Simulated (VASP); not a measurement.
# TiO₂: density of states

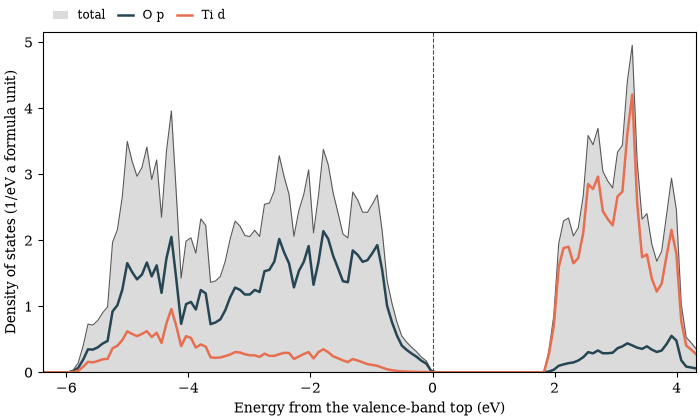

Rutile (TiO₂), tetragonal, space group P4₂/mnm (No. 136), with a = 4.554 Å and c = 2.922 Å. Calculated in VASP with the LDA functional (7 × 7 × 11 k-points). The cell was relaxed with LDA. Zero is the top of the valence band.

A gap of 1.81 eV parts the filled from the empty states on this mesh. From about −5.9 eV up to zero the filled states follow one another without a break and hold 12 electrons a formula unit; taken together they are mostly O p (about 60 %), then Ti d (15 %). The run's other 12 electrons a formula unit lie deeper. In the first eV above the gap the states are mostly Ti d (about 80 %). Gaps from LDA tend to fall short of measured ones. Shares are parts of the total, and like the curves by orbital they count only what lies inside spheres round the atoms.

Measured cost: 19 s on 4 MPI ranks of Intel Xeon 6975P-C (Granite Rapids), shared host (VASP, SCF and DOS, LDA, TiO2, 6 atoms, k-mesh 7×7×11, cutoff 520 eV).
